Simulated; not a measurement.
# GaN (F-43m): H_i (antibonding, by N), q = +1

One charge state (+1) of a hydrogen interstitial in GaN (F-43m), run in a cell of 54 host atoms with 1 H put in.

Calculated with an electronic-structure code; plane-wave PAW DFT, r2SCAN; relaxation and single points of a defect supercell at fixed charge in a uniform background.

### 1. Starting point

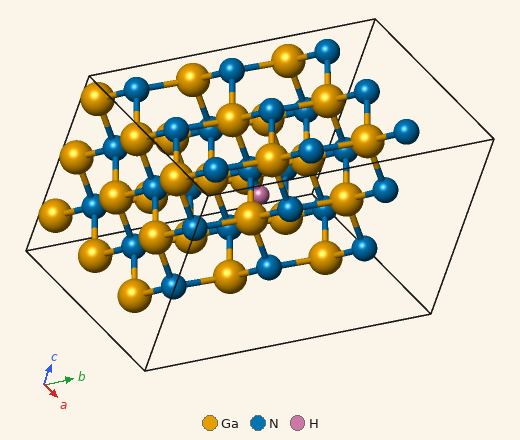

Start, viewed slightly off an axis; gallium orange, nitrogen blue, hydrogen pink.

The cell holds 55 atoms: 27 Ga, 27 N and 1 H. Its edges and angles: a = 9.399 Å, b = 9.399 Å, c = 9.399 Å, α = 60.0°, β = 60.0°, γ = 60.0°. It derives from GaN (space group F-43m). Nearest the centre at fractional (0.461, 0.461, 0.285): H55 at 0.00 Å, N28 at 1.01 Å, Ga27 at 1.85 Å, Ga33 at 1.85 Å, Ga45 at 1.85 Å, N26 at 2.38 Å, N44 at 2.38 Å, N32 at 2.38 Å. The cell carries charge +1.

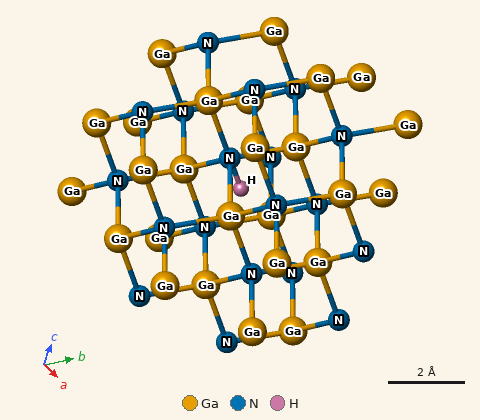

The atoms within 5 Å of the centre.

As a file:

```xyz
55
Lattice="0.0000 6.6461 6.6461 6.6461 0.0000 6.6461 6.6461 6.6461 0.0000" Properties=species:S:1:pos:R:3 pbc="T T T"
Ga    0.0000    0.0000    0.0000
N     1.1077    1.1077    1.1077
Ga    2.2154    2.2154    0.0000
N     3.3230    3.3230    1.1077
Ga    4.4307    4.4307    0.0000
N     5.5384    5.5384    1.1077
Ga    2.2154    0.0000    2.2154
N     3.3230    1.1077    3.3230
Ga    4.4307    2.2154    2.2154
N     5.5384    3.3230    3.3230
Ga    6.6461    4.4307    2.2154
N     7.7538    5.5384    3.3230
Ga    4.4307    0.0000    4.4307
N     5.5384    1.1077    5.5384
Ga    6.6461    2.2154    4.4307
N     7.7538    3.3230    5.5384
Ga    8.8614    4.4307    4.4307
N     9.9691    5.5384    5.5384
Ga    0.0000    2.2154    2.2154
N     1.1077    3.3230    3.3230
Ga    2.2154    4.4307    2.2154
N     3.3230    5.5384    3.3230
Ga    4.4307    6.6461    2.2154
N     5.5384    7.7538    3.3230
Ga    2.2154    2.2154    4.4307
N     3.3230    3.3230    5.5384
Ga    4.4307    4.4307    4.4307
N     5.5384    5.5384    5.5384
Ga    6.6461    6.6461    4.4307
N     7.7538    7.7538    5.5384
Ga    4.4307    2.2154    6.6461
N     5.5384    3.3230    7.7538
Ga    6.6461    4.4307    6.6461
N     7.7538    5.5384    7.7538
Ga    8.8614    6.6461    6.6461
N     9.9691    7.7538    7.7538
Ga    0.0000    4.4307    4.4307
N     1.1077    5.5384    5.5384
Ga    2.2154    6.6461    4.4307
N     3.3230    7.7538    5.5384
Ga    4.4307    8.8614    4.4307
N     5.5384    9.9691    5.5384
Ga    2.2154    4.4307    6.6461
N     3.3230    5.5384    7.7538
Ga    4.4307    6.6461    6.6461
N     5.5384    7.7538    7.7538
Ga    6.6461    8.8614    6.6461
N     7.7538    9.9691    7.7538
Ga    4.4307    4.4307    8.8614
N     5.5384    5.5384    9.9691
Ga    6.6461    6.6461    8.8614
N     7.7538    7.7538    9.9691
Ga    8.8614    8.8614    8.8614
N     9.9691    9.9691    9.9691
H     4.9529    4.9529    6.1239
```

Screening for the image-charge correction: ε∞ = 6.00, ε0 = 10.56, computed on the host (DFPT, PBEsol, on the r2SCAN cell), and a cell off the functional's own equilibrium shifts the ionic part.

The relaxed host is scaled by −1.5 % along all axes; the dielectric constants are those of the unstrained host.

The cell's shortest repeat is 9.4 Å.

### 2. Geometry, r2SCAN

Random displacements of about 0.05 Å break the site symmetry at the start, so that the relaxation can reach a distorted minimum if there is one. Forces are taken on a 2×2×2 shifted mesh. The cell holds 1 electron fewer than the neutral one, with a uniform background that keeps it neutral on the whole.

The input, qp1.relax/input.yaml:

```yaml
crystal:
  lattice:
    - [0.0, 6.64608147, 6.64608147]
    - [6.64608147, 0.0, 6.64608147]
    - [6.64608147, 6.64608147, 0.0]
  atoms:
    - { symbol: Ga, position: [0.0, 0.0, 0.0] }
    - { symbol: "N", position: [0.08333333, 0.08333333, 0.08333333] }
    - { symbol: Ga, position: [0.0, 0.0, 0.33333333] }
    - { symbol: "N", position: [0.08333333, 0.08333333, 0.41666667] }
    - { symbol: Ga, position: [0.0, 0.0, 0.66666667] }
    - { symbol: "N", position: [0.08333333, 0.08333333, 0.75] }
    - { symbol: Ga, position: [0.0, 0.33333333, 0.0] }
    - { symbol: "N", position: [0.08333333, 0.41666667, 0.08333333] }
    - { symbol: Ga, position: [0.0, 0.33333333, 0.33333333] }
    - { symbol: "N", position: [0.08333333, 0.41666667, 0.41666667] }
    - { symbol: Ga, position: [0.0, 0.33333333, 0.66666667] }
    - { symbol: "N", position: [0.08333333, 0.41666667, 0.75] }
    - { symbol: Ga, position: [0.0, 0.66666667, 0.0] }
    - { symbol: "N", position: [0.08333333, 0.75, 0.08333333] }
    - { symbol: Ga, position: [0.0, 0.66666667, 0.33333333] }
    - { symbol: "N", position: [0.08333333, 0.75, 0.41666667] }
    - { symbol: Ga, position: [0.0, 0.66666667, 0.66666667] }
    - { symbol: "N", position: [0.08333333, 0.75, 0.75] }
    - { symbol: Ga, position: [0.33333333, 0.0, 0.0] }
    - { symbol: "N", position: [0.41666667, 0.08333333, 0.08333333] }
    - { symbol: Ga, position: [0.33333333, 0.0, 0.33333333] }
    - { symbol: "N", position: [0.41666667, 0.08333333, 0.41666667] }
    - { symbol: Ga, position: [0.33333333, 0.0, 0.66666667] }
    - { symbol: "N", position: [0.41666667, 0.08333333, 0.75] }
    - { symbol: Ga, position: [0.33333333, 0.33333333, 0.0] }
    - { symbol: "N", position: [0.41666667, 0.41666667, 0.08333333] }
    - { symbol: Ga, position: [0.33333333, 0.33333333, 0.33333333] }
    - { symbol: "N", position: [0.41666667, 0.41666667, 0.41666667] }
    - { symbol: Ga, position: [0.33333333, 0.33333333, 0.66666667] }
    - { symbol: "N", position: [0.41666667, 0.41666667, 0.75] }
    - { symbol: Ga, position: [0.33333333, 0.66666667, 0.0] }
    - { symbol: "N", position: [0.41666667, 0.75, 0.08333333] }
    - { symbol: Ga, position: [0.33333333, 0.66666667, 0.33333333] }
    - { symbol: "N", position: [0.41666667, 0.75, 0.41666667] }
    - { symbol: Ga, position: [0.33333333, 0.66666667, 0.66666667] }
    - { symbol: "N", position: [0.41666667, 0.75, 0.75] }
    - { symbol: Ga, position: [0.66666667, 0.0, 0.0] }
    - { symbol: "N", position: [0.75, 0.08333333, 0.08333333] }
    - { symbol: Ga, position: [0.66666667, 0.0, 0.33333333] }
    - { symbol: "N", position: [0.75, 0.08333333, 0.41666667] }
    - { symbol: Ga, position: [0.66666667, 0.0, 0.66666667] }
    - { symbol: "N", position: [0.75, 0.08333333, 0.75] }
    - { symbol: Ga, position: [0.66666667, 0.33333333, 0.0] }
    - { symbol: "N", position: [0.75, 0.41666667, 0.08333333] }
    - { symbol: Ga, position: [0.66666667, 0.33333333, 0.33333333] }
    - { symbol: "N", position: [0.75, 0.41666667, 0.41666667] }
    - { symbol: Ga, position: [0.66666667, 0.33333333, 0.66666667] }
    - { symbol: "N", position: [0.75, 0.41666667, 0.75] }
    - { symbol: Ga, position: [0.66666667, 0.66666667, 0.0] }
    - { symbol: "N", position: [0.75, 0.75, 0.08333333] }
    - { symbol: Ga, position: [0.66666667, 0.66666667, 0.33333333] }
    - { symbol: "N", position: [0.75, 0.75, 0.41666667] }
    - { symbol: Ga, position: [0.66666667, 0.66666667, 0.66666667] }
    - { symbol: "N", position: [0.75, 0.75, 0.75] }
    - { symbol: H, position: [0.460716, 0.460716, 0.284518] }
  host:
    repeats: [3, 3, 3]
    atoms:
      - { symbol: Ga, position: [0.0, 0.0, 0.0] }
      - { symbol: "N", position: [0.25, 0.25, 0.25] }
total_charge: 1
basis:
  ecutwfc: 500
  xc_grid: 2
hamiltonian:
  xc: r2scan
  pseudopotentials: { kind: paw, paw: { folder: soft_1 } }
kpoints:
  mp_grid: { grid: [2, 2, 2], shift: [0.5, 0.5, 0.5] }
scf:
  occupations: { method: fixed }
  max_iter: 100
output:
  forces: true
  charged_corrections:
    epsilon: 6.0
    static_epsilon: 10.56
    defect_position: [0.460716, 0.460716, 0.284518]
relax:
  f_tol: 0.02
  max_steps: 80
  random_displacement: { amplitude: 0.05, seed: 7830 }
checkpoint:
  write: "../qp1.relax.run"
  compress: false
  write_wavefunctions: true
  write_every: 100000
```

Started as:

```console
$ dft run input.yaml --threads 4 --pin off --max-ram 7536MiB --backend cpu --events-out ev --progress --plain --runs-dir out
```

Numbers of over 12 decimals in the logs are rounded to 6 here.

What it wrote:

```text
[... repeated set-up lines and file paths are left out, and long positions are rounded to six places ...]
Engine: dft, aarch64-unknown-linux-gnu
Pseudopotentials: kind: paw
Pseudopotential: Ga, paw, valence charge 13, recommended cutoff 500 eV (meta_gga), soft_1/Ga.paw
Pseudopotential: N, paw, valence charge 5, recommended cutoff 500 eV (meta_gga), soft_1/N.paw
Pseudopotential: H, paw, valence charge 1, recommended cutoff 500 eV (meta_gga), soft_1/H.paw
Functional definition: r2SCAN
  parameter k0 = 0.174
  parameter k1 = 0.065
  parameter a1 = 4.9479
  exchange = r2scan_x(k0 = k0, k1 = k1, a1 = a1)
  correlation = r2scan_c
Crystal: 55 atoms, lattice volume = 587.120 Å³
Basis set: ecut = 500 eV, 15009 PW (Γ), exchange–correlation on 144×144×144 points (8 copies of the dense FFT grid, shifted against one another)
Bands: 298, of which v1, the nominal top of the filled ones, is band 243 counted from 1 (242 counted from 0)
Symmetry: 1 space group operations
k-points: 4 of 8 (time reversal used)
Non-local potential: Ga, projectors of the file, l = 0: 2, l = 1: 2, l = 2: 3, l = 3: 1
Non-local potential: N, projectors of the file, l = 0: 2, l = 1: 2, l = 2: 1
Non-local potential: H, projectors of the file, l = 0: 2, l = 1: 1
PAW form: soft (Blöchl's): semilocal exchange-correlation on the pseudo side does not see the compensation charge
PAW frozen core: Ga, regenerated for the run's functional (the file was generated under x = pbe(κ = 0.804, μ = 0.219515), c = pbe(β = 0.066725))
PAW frozen core: N, regenerated for the run's functional (the file was generated under x = pbe(κ = 0.804, μ = 0.219515), c = pbe(β = 0.066725))
PAW one-centre angular grid: Ga, 590 points (default); XC on 160 Gauss nodes
PAW one-centre angular grid: N, 302 points (default); XC on 160 Gauss nodes
PAW one-centre angular grid: H, 302 points (default); XC on 160 Gauss nodes
Initial density: superposition of atomic densities (chi_scale 0.1, normalization cell, long waves kept (reshape's long-wave potential 0.04 eV rms))
Initial wavefunctions: pseudopotential atomic-orbital guess
Functional: x = r2scan, c = r2scan; τ floored in thin density (d = 2e-4 eV/Å³)
SCF iter   1: F=—  HF=-112801.744932 eV  |F-HF|=—  |Δ(HF+E_count)|=         —  Δρ=1.28e-1  dr2=7.66e1  dr2_τ=8.76e0  ethr=3.10e-3  ⟨swp⟩=4.2  Hψ=3135  notcnv=0  defer=203
preconditioner: auto → Resta (q_TF=auto, 2.644 Å⁻¹)  ε∞=4.4  [insulator: Δε(μ)=3.576 eV  Ē_g=18.375 eV  n_scr=168 (ndim 8)  ℏωp=33.8 eV  f_vac=0.000  ε∞_Penn≈4.4]
SCF iter   2: F=—  HF=-112784.407952 eV  |F-HF|=—  |Δ(HF+E_count)|=    1.73e1  Δρ=5.54e-2  dr2=1.06e1  dr2_τ=1.06e0  ethr=3.10e-3  ⟨swp⟩=3.0  Hψ=2302  notcnv=0  defer=212
SCF iter   3: F=—  HF=-112785.170492 eV  |F-HF|=—  |Δ(HF+E_count)|=   7.63e-1  Δρ=1.89e-2  dr2=1.60e0  dr2_τ=1.02e-1  ethr=2.17e-3  ⟨swp⟩=2.0  Hψ=1308  notcnv=0  defer=208
SCF iter   4: F=—  HF=-112785.085994 eV  |F-HF|=—  |Δ(HF+E_count)|=   8.45e-2  Δρ=4.43e-3  dr2=6.66e-2  dr2_τ=4.55e-3  ethr=3.30e-4  ⟨swp⟩=3.2  Hψ=1979  notcnv=0  defer=212
SCF iter   5: F=—  HF=-112785.127162 eV  |F-HF|=—  |Δ(HF+E_count)|=   4.12e-2  Δρ=2.10e-3  dr2=2.50e-2  dr2_τ=4.05e-3  ethr=1.37e-5  ⟨swp⟩=3.0  Hψ=2383  notcnv=0  defer=212
SCF iter   6: F=—  HF=-112785.120931 eV  |F-HF|=—  |Δ(HF+E_count)|=   6.23e-3  Δρ=3.74e-4  dr2=8.30e-4  dr2_τ=4.64e-5  ethr=5.15e-6  ⟨swp⟩=3.0  Hψ=2307  notcnv=0  defer=212
SCF iter   7: F=—  HF=-112785.121129 eV  |F-HF|=—  |Δ(HF+E_count)|=   1.98e-4  Δρ=1.53e-4  dr2=8.60e-5  dr2_τ=9.50e-6  ethr=1.71e-7  ⟨swp⟩=2.0  Hψ=2114  notcnv=0  defer=212
SCF iter   8: F=—  HF=-112785.121128 eV  |F-HF|=—  |Δ(HF+E_count)|=   9.79e-7  Δρ=5.43e-5  dr2=1.28e-5  dr2_τ=6.37e-7  ethr=2.06e-9  ⟨swp⟩=5.0  Hψ=4648  notcnv=0
SCF iter   9: F=-112785.121136 eV  HF=-112785.121137 eV  |F-HF|=8.27e-7  |Δ(HF+E_count)|=   8.65e-6  Δρ=2.02e-5  dr2=2.11e-6  dr2_τ=2.35e-7  ethr=2.06e-9  ⟨swp⟩=4.0  Hψ=3263  notcnv=0
SCF 1 converged in 9 iterations: F = -112785.121136 eV  dr2 = 2.11e-6
  greatest PAW one-centre occupation: 0.995 electrons in one spin orbital (limit 2), on the Ga atom at site 26 (counted from 0), in its partial waves of l = 2
relax step   1: F+E_penalty+E_count = -112785.12113608 eV  Δ(F+E_penalty+E_count) = +0.000e0 eV  max|allowed force component| = 3.585e0 eV/Å  Δτ_max = 0.0000 Å  (9 SCF iters, dr2 threshold 1.00e-5 eV, accepted)
[... the SCF cycles and remarks between the steps are left out from here to the last step ...]
relax step   2: F+E_penalty+E_count = -112786.90068666 eV  Δ(F+E_penalty+E_count) = -1.780e0 eV  max|allowed force component| = 1.171e0 eV/Å  Δτ_max = 0.1159 Å  (6 SCF iters, dr2 threshold 1.00e-4 eV, accepted)
relax step   3: F+E_penalty+E_count = -112787.36303031 eV  Δ(F+E_penalty+E_count) = -4.623e-1 eV  max|allowed force component| = 2.941e-1 eV/Å  Δτ_max = 0.0842 Å  (6 SCF iters, dr2 threshold 8.56e-5 eV, accepted)
relax step   4: F+E_penalty+E_count = -112787.38860640 eV  Δ(F+E_penalty+E_count) = -2.558e-2 eV  max|allowed force component| = 1.483e-1 eV/Å  Δτ_max = 0.0299 Å  (6 SCF iters, dr2 threshold 5.46e-6 eV, accepted)
relax step   5: F+E_penalty+E_count = -112787.39027724 eV  Δ(F+E_penalty+E_count) = -1.671e-3 eV  max|allowed force component| = 2.315e-2 eV/Å  Δτ_max = 0.0106 Å  (5 SCF iters, dr2 threshold 1.39e-6 eV, accepted)
SCF iter   1: F=—  HF=-112787.390319 eV  |F-HF|=—  |Δ(HF+E_count)|=         —  Δρ=1.32e-4  dr2=4.20e-5  dr2_τ=6.10e-5  ethr=8.01e-8  ⟨swp⟩=4.0  Hψ=2680  notcnv=0  defer=212
SCF iter   2: F=—  HF=-112787.390313 eV  |F-HF|=—  |Δ(HF+E_count)|=   6.05e-6  Δρ=6.65e-5  dr2=8.86e-6  dr2_τ=2.59e-7  ethr=8.63e-9  ⟨swp⟩=2.0  Hψ=2201  notcnv=0  defer=193
SCF iter   3: F=—  HF=-112787.390313 eV  |F-HF|=—  |Δ(HF+E_count)|=   2.37e-7  Δρ=1.13e-5  dr2=5.41e-7  dr2_τ=7.15e-8  ethr=1.82e-9  ⟨swp⟩=2.0  Hψ=1920  notcnv=0  defer=193
SCF iter   4: F=-112787.390313 eV  HF=-112787.390313 eV  |F-HF|=3.97e-8  |Δ(HF+E_count)|=   2.42e-7  Δρ=4.48e-6  dr2=9.02e-8  dr2_τ=8.11e-9  ethr=2.06e-11  ⟨swp⟩=5.0  Hψ=4637  notcnv=0
SCF 6 converged in 4 iterations: F = -112787.390313 eV  dr2 = 9.02e-8
relax step   6: F+E_penalty+E_count = -112787.39031341 eV  Δ(F+E_penalty+E_count) = -3.617e-5 eV  max|allowed force component| = 9.436e-4 eV/Å  Δτ_max = 0.0013 Å  (4 SCF iters, accepted)
NSCF: frozen V_eff on 4 k-points
the band table was solved once a step of the walk had ended and its energy, with any forces and stress, was formed, with the checks that follow a solve (4721 applications of the Hamiltonian). They found nothing against the state; [...]
iter 1 solved again at ethr=1.86e-11 eV; its pass at ethr=3.10e-3 eV (dr2=9.02e-8 eV) is discarded
SCF iter   1: F=—  HF=-112787.390313 eV  |F-HF|=—  |Δ(HF+E_count)|=         —  Δρ=4.48e-6  dr2=9.02e-8  dr2_τ=8.11e-9  ethr=1.86e-11  ⟨swp⟩=1.0  Hψ=3312  notcnv=0
SCF iter   2: F=-112787.390313 eV  HF=-112787.390313 eV  |F-HF|=3.78e-9  |Δ(HF+E_count)|=   5.08e-9  Δρ=2.38e-6  dr2=3.02e-8  dr2_τ=1.10e-9  ethr=1.86e-11  ⟨swp⟩=4.0  Hψ=3901  notcnv=0
SCF 7 converged in 2 iterations: F = -112787.390313 eV  dr2 = 3.02e-8
NSCF: frozen V_eff on 4 k-points
the band table was solved once a step of the walk had ended and its energy, with any forces and stress, was formed, with the checks that follow a solve (3558 applications of the Hamiltonian). They found nothing against the state; [...]
SCF converged after 2 iterations
Free energy (F): -112787.390313 eV
Harris-Foulkes:  -112787.390313 eV  (|F-HF|=3.78e-9)
Internal energy: -112787.390313 eV  (E = F + TS)
E sigma→0 (E₀):  -112787.390313 eV
Fermi energy:    10.098666 eV
--- Per-component energies (eV) ---
  E_band       = -100.479467
  E_kinetic    = 6551.521435
  E_local      = -37171.438920  (includes V_loc(G=0)·N_el)
  E_nonlocal   = -1429.394047
  E_hartree    = 23879.748398
  E_xc         = -3147.787006
  E_vxc        = -3807.779102  (∫ρ·V_xc dr)
  E_paw        = -57821.627223  (= ΣΔE_a)
  E_vpaw       = -12209.882615  (= ΣTr[D̂ρ^β])
  E_aug_tail   = 0.000230  (compensation charges beyond the density's cutoff)
  E_vtau       = 206.996365  (kinetic-family band-sum trace: ∫τ·v_τ [+ j·A + Jᵃ·Aᵃ] dr)
  E_ewald      = -43629.982166
  E_core_change = -18.431014  (= ΣΔE_core)
  E_smearing   = -0.000000  (= −TS)
  E_closure    = -0.000000  (closes the sum)
  E_deformation_potential = 18.978570  (in the stress; not in F)
  Σ components = -112787.390313   (vs F -112787.390313, Δ=0.00e0)
--- Forces (eV/Å), atoms counted from 1 ---
  atom   1  Ga    -0.00010209    -0.00013061    -0.00002699
  atom   2  N      0.00004958     0.00001927    -0.00006599
  [... 23 atoms left out ...]
  atom  26  N     -0.00025196    -0.00040658     0.00058301
  atom  27  Ga     0.00035772     0.00001274     0.00011146
  atom  28  N     -0.00037192    -0.00107558    -0.00002992
  [... 2 atoms left out ...]
  atom  31  Ga    -0.00014475     0.00071824     0.00008868
  atom  32  N     -0.00064444    -0.00031974     0.00008795
  atom  33  Ga    -0.00018238    -0.00008966    -0.00039873
  [... 9 atoms left out ...]
  atom  43  Ga     0.00080915    -0.00041620     0.00003346
  atom  44  N     -0.00000416    -0.00075981    -0.00005376
  atom  45  Ga    -0.00032943    -0.00008516    -0.00008305
  [... 9 atoms left out ...]
  atom  55  H     -0.00026016     0.00045076     0.00090875
  max |Σ_I F_I| component: 3.74e-3 eV/Å
--- Charged-cell corrections in eV (Makov–Payne, q = +1.000 e, ε = 10.560) ---
  F (periodic)     = -112787.390313  (uncorrected; the corrections below are reported, never added to it)
  E_corr1          = +0.235174  (monopole, q²α_M/2εL)
  F Makov-Payne    = -112787.155140  (F + E_corr1; no measured alignment; for a localised charge, not one spread in a band: unchecked)
  no potential alignment in this run, which stands beside a crystal: run the host's input off dft write-host-input, and read the two finished runs by dft place-levels (neither reads a slab, a wire or a sheet, whose cell leaves a vacuum)
--- Band table (eV) ---
  k-point 0: bands = ["-7.7728", "-6.8197", "-6.3763", "-6.2108", [... 290 left out ...] "19.8604", "19.9961", "20.6296", "21.0952"]
  k-point 1: bands = ["-7.7611", "-6.6611", "-6.5031", "-6.3434", [... 290 left out ...] "19.5847", "19.9120", "20.2631", "20.4570"]
  [... further k-points left out ...]
--- Relaxed structure (6 steps of the walk, 6 accepted, 0 SCFs on fresh bases) ---
  F+E_penalty+E_count = -112787.39031341 eV   max|allowed force component| = 9.436e-4 eV/Å
  atoms:
    - { symbol: Ga, position: [-2.5780983632808438e-5, -0.001135, 0.001314] }
    - { symbol: N, position: [0.084293, 0.083190, 0.082885] }
    [... 23 atoms left out ...]
    - { symbol: N, position: [0.416112, 0.415000, 0.086115] }
    - { symbol: Ga, position: [0.324239, 0.323114, 0.335337] }
    - { symbol: N, position: [0.423261, 0.422148, 0.399048] }
    [... 2 atoms left out ...]
    - { symbol: Ga, position: [0.331611, 0.666329, 0.002402] }
    - { symbol: N, position: [0.416103, 0.749477, 0.086089] }
    - { symbol: Ga, position: [0.324292, 0.683904, 0.335309] }
    [... 9 atoms left out ...]
    - { symbol: Ga, position: [0.667440, 0.330501, 0.002401] }
    - { symbol: N, position: [0.750582, 0.415002, 0.086082] }
    - { symbol: Ga, position: [0.684980, 0.323199, 0.335302] }
    [... 9 atoms left out ...]
    - { symbol: H, position: [0.467915, 0.466924, 0.264610] }
```

The job ended after 5.8 min (4 threads of Arm Neoverse V1, shared host; peak memory 5.1 GiB; 23 min of CPU time).

(Continued in part 2 of 2.)

[Logs are printed without paths, hosts, clocks, repeated set-up lines and the standing remarks that a program may print on its own settings, such as how far it seeks lower states.]

[Hosts, paths, dates, database ids (printed as entryN), source tags and the programs' standing remarks are cut or masked in the printed files.]

[A defect's name tells the site on which it was built; relaxed atoms can leave that site.]

[For some hosts the program warned that the k-mesh of the response run may be too coarse for force constants and the static dielectric constant; such warnings are not shown here.]
